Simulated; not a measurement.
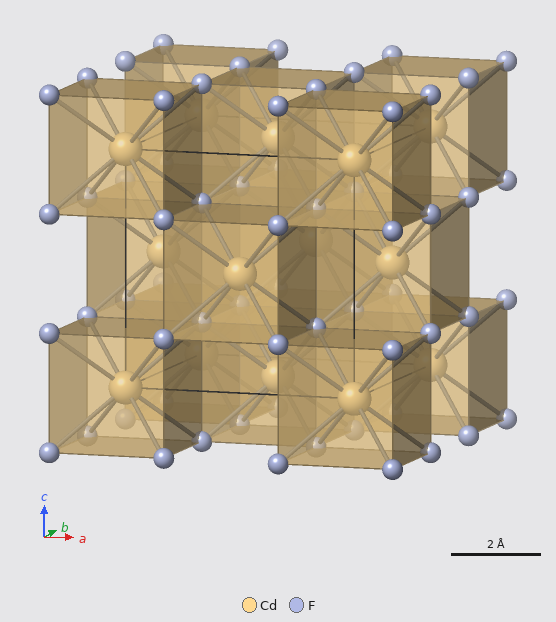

**Figure 1.** The input geometry (polyhedral view of the cell 4 times as large as that of the calculation, set on its symmetry axes, seen slightly off an axis; polyhedra are completed across the faces of the cell).

**Run report: CdF$_{2}$, single-point calculation**

The run: single-point calculation of CdF$_{2}$ (Fm-3m, 3 atoms in the cell). Method and program: DFT PBE, scalar-relativistic, plane waves, PAW, no spin polarisation.

The structure derives from an entry of the Crystallography Open Database. It belongs to a series of runs on one base structure; here: volume 13.543 Å³/atom.

## What the program printed
```
Engine: dft, aarch64-unknown-linux-gnu
Pseudopotentials: kind: paw
Pseudopotential: Cd, paw, valence charge 20, recommended cutoff 420 eV (normal), Cd.paw
Pseudopotential: F, paw, valence charge 7, recommended cutoff 420 eV (normal), F.paw
Functional definition: PBE
  parameter kappa = 0.804
  parameter beta = 0.06672455060314922
  exchange = pbe_x(kappa = kappa, mu = beta*pi^2/3)
  correlation = pbe_c(beta = beta)
Crystal: 3 atoms, lattice volume = 40.628 Å³
Basis set: ecut = 420 eV, 821 PW (Γ), exchange–correlation on 54×54×54 points (8 copies of the dense FFT grid, shifted against one another)
Bands: 21, of which v1, the nominal top of the filled ones, is band 17 counted from 1 (16 counted from 0)
Symmetry: 48 space group operations
Space group: Fm-3m (ITA 225), of the structure as read, at distance tolerance 3.4e-5 Å
k-points: 72 of 1728
Non-local potential: Cd, projectors of the file, l = 0: 3, l = 1: 2, l = 2: 2, l = 3: 1
Non-local potential: F, projectors of the file, l = 0: 2, l = 1: 2, l = 2: 1
PAW form: soft (Blöchl's): semilocal exchange-correlation on the pseudo side does not see the compensation charge
PAW one-centre angular grid: Cd, 590 points (default); XC on 64 Gauss nodes
PAW one-centre angular grid: F, 110 points (default); XC on 64 Gauss nodes
Initial density: superposition of atomic densities (neutral atoms: chi_scale 0, normalization atom), corrected by the library's trained network
Initial wavefunctions: pseudopotential atomic-orbital guess
Functional: x = pbe(κ = 0.804, μ = 0.2195149727645171), c = pbe(β = 0.06672455060314922)
SCF iter   1: F=—  HF=-9872.165790 eV  |F-HF|=—  |Δ(HF+E_count)|=         —  Δρ=4.83e-4  dr2=1.59e-5  ethr=1.77e-3  ⟨swp⟩=5.8  Hψ=6145  notcnv=0
preconditioner: auto → none  [insulator: Δε(μ)=2.961 eV  Ē_g=16.267 eV  σ=0.050 eV  W_gap=1.00  n_scr=14 (ndim 8)  ℏωp=29.7 eV  f_vac=0.137  D(μ)=0.00/eV (n_scr^D=0)  ε∞_Penn≈4.3]
SCF iter   2: F=—  HF=-9872.166833 eV  |F-HF|=—  |Δ(HF+E_count)|=   1.04e-3  Δρ=2.80e-4  dr2=1.12e-5  ethr=4.69e-8  ⟨swp⟩=3.0  Hψ=4040  notcnv=0
SCF iter   3: F=—  HF=-9872.166899 eV  |F-HF|=—  |Δ(HF+E_count)|=   6.61e-5  Δρ=1.58e-4  dr2=2.22e-6  ethr=3.28e-8  ⟨swp⟩=2.0  Hψ=2448  notcnv=0
SCF iter   4: F=—  HF=-9872.166926 eV  |F-HF|=—  |Δ(HF+E_count)|=   2.71e-5  Δρ=4.34e-5  dr2=3.24e-7  ethr=6.54e-9  ⟨swp⟩=2.0  Hψ=2448  notcnv=0
iter 5 did not close the SCF: its close was put off for the readings that it lacked (scf_convergence_deferred on its scf_iter line)
SCF iter   5: F=-9872.166928 eV  HF=-9872.166928 eV  |F-HF|=1.62e-9  |Δ(HF+E_count)|=   1.45e-6  Δρ=6.29e-6  dr2=1.10e-8  ethr=9.52e-10  ⟨swp⟩=2.0  Hψ=2350  notcnv=0
SCF iter   6: F=-9872.166928 eV  HF=-9872.166928 eV  |F-HF|=1.15e-9  |Δ(HF+E_count)|=   6.37e-9  Δρ=2.11e-6  dr2=6.12e-10  ethr=3.25e-11  ⟨swp⟩=2.0  Hψ=4818  notcnv=0
SCF 1 converged in 6 iterations: F = -9872.166928 eV  dr2 = 6.12e-10
  greatest PAW one-centre occupation: 1.000 electrons in one spin orbital (limit 2), on the Cd atom at site 0 (counted from 0), in its partial waves of l = 1
SCF converged after 6 iterations
Free energy (F): -9872.166928 eV
Harris-Foulkes:  -9872.166928 eV  (|F-HF|=1.15e-9)
Internal energy: -9872.166928 eV  (E = F + TS)
E sigma→0 (E₀):  -9872.166928 eV
Fermi energy:    7.357479 eV
--- Per-component energies (eV) ---
  E_band       = -499.072669
  E_kinetic    = 917.529018
  E_local      = -4311.875562  (includes V_loc(G=0)·N_el)
  E_nonlocal   = 183.995720
  E_hartree    = 1906.667784
  E_xc         = -334.949478
  E_vxc        = -424.303770  (∫ρ·V_xc dr)
  E_paw        = -4487.710564  (= ΣΔE_a)
  E_vpaw       = -677.758324  (= ΣTr[D̂ρ^β])
  E_aug_tail   = 0.004106  (compensation charges beyond the density's cutoff)
  E_ewald      = -3745.827952
  E_smearing   = -0.000000  (= −TS)
  E_closure    = -0.000000  (closes the sum)
  Σ components = -9872.166928   (vs F -9872.166928, Δ=0.00e0)
--- Forces (eV/Å), atoms counted from 1 ---
  atom   1  Cd    -0.00000000    -0.00000000     0.00000000
  atom   2  F      0.00000000    -0.00000000    -0.00000000
  atom   3  F      0.00000000    -0.00000000    -0.00000000
  max |Σ_I F_I| component: 6.94e-18 eV/Å
--- Stress (GPa, compression-positive) ---
        1.292345       0.000000      -0.000000
       -0.000000       1.292345      -0.000000
       -0.000000       0.000000       1.292345
  P = ⅓ Tr σ = 1.2923 GPa (12.923 kbar)
--- Band table (eV; the first three rows and the last of 72) ---
  k-point 0: bands = ["-92.5936", "-53.6973", "-53.6973", "-53.6973", "-14.7189", "-13.7219", "0.3699", "0.3699", "0.3699", "1.4154", "1.4154", "4.9914", "4.9914", "4.9914", "5.3310", "5.3310", "5.3310", "8.8383", "18.3908", "18.3908", "18.3908"]
  k-point 1: bands = ["-92.5936", "-53.6974", "-53.6973", "-53.6973", "-14.6987", "-13.7396", "0.3942", "0.3942", "0.4372", "1.4083", "1.4083", "4.7442", "4.9390", "4.9390", "5.3191", "5.3442", "5.3442", "9.1021", "18.0358", "18.4879", "18.4879"]
  k-point 2: bands = ["-92.5936", "-53.6978", "-53.6974", "-53.6974", "-14.6404", "-13.7904", "0.4596", "0.4596", "0.6292", "1.3940", "1.3940", "4.2823", "4.7992", "4.7992", "5.1312", "5.3719", "5.3719", "9.7767", "17.2956", "18.7612", "18.7612"]
  k-point 71: bands = ["-92.5935", "-53.6986", "-53.6986", "-53.6980", "-14.1773", "-14.1773", "0.9149", "1.2113", "1.2398", "1.3493", "1.3493", "2.5161", "3.3762", "4.4280", "4.4280", "5.3478", "5.8752", "13.6474", "17.2667", "17.3017", "17.3017"]
```

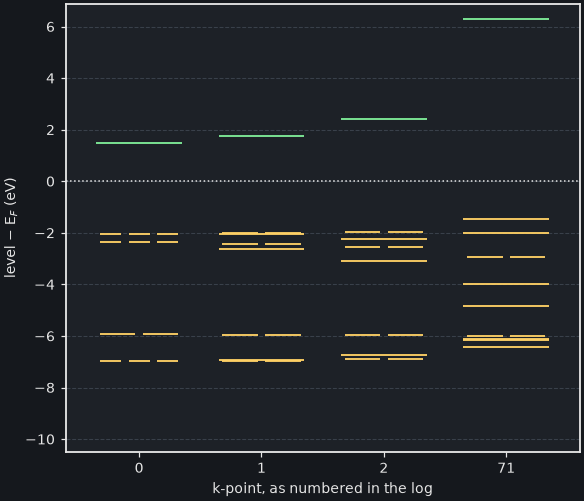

**Figure 2.** Kohn–Sham levels near the Fermi level (dotted) at the few k-points that the log prints; levels within 0.02 eV of each other stand side by side. Among these points the highest filled and lowest empty levels are 2.96 eV apart, which is the gap on the mesh.

The run was set up as follows.

## The input
```yaml
crystal:
  lattice:
    - [0.0, 2.7285422342, 2.7285422342]
    - [2.7285422342, 0.0, 2.7285422342]
    - [2.7285422342, 2.7285422342, 0.0]
  atoms:
    - { symbol: Cd, position: [0.0, 0.0, 0.0] }
    - { symbol: F, position: [0.25, 0.25, 0.25] }
    - { symbol: F, position: [0.75, 0.75, 0.75] }
basis:
  ecutwfc: 420
  ecutrho_ratio: 4
kpoints:
  mp_grid: { grid: [12, 12, 12] }
hamiltonian:
  xc: pbe
scf:
  occupations: { method: gaussian, width: 0.05 }
output:
  forces: true
  stress: true
  eigenvalues: true
```

Command:
```bash
dft run input.yaml --threads 8 --pin off --max-ram 15360MiB --backend cpu --events-out ev --progress --plain --runs-dir out
```

## Key numbers

- outcome: converged
- space group (tolerance 0.01 Å): Fm-3m (225)
- electrons treated: 34
- free energy: −9872.1669 eV
- Fermi energy: 7.357 eV
- gap on the k-point mesh: 2.96 eV
- pressure: 1.29 GPa
- largest force (length of the vector): under 0.001 eV/Å
- hardware: 8 threads of Arm Neoverse V2, 24 GiB of memory available, shared host
- peak memory: 0.37 GiB

The PBE single point behind this (3 atoms in its input) took 0.47 s (wall time) on 8 threads of Arm Neoverse V2. The machine was shared, so the time is rough. The program was a development build.
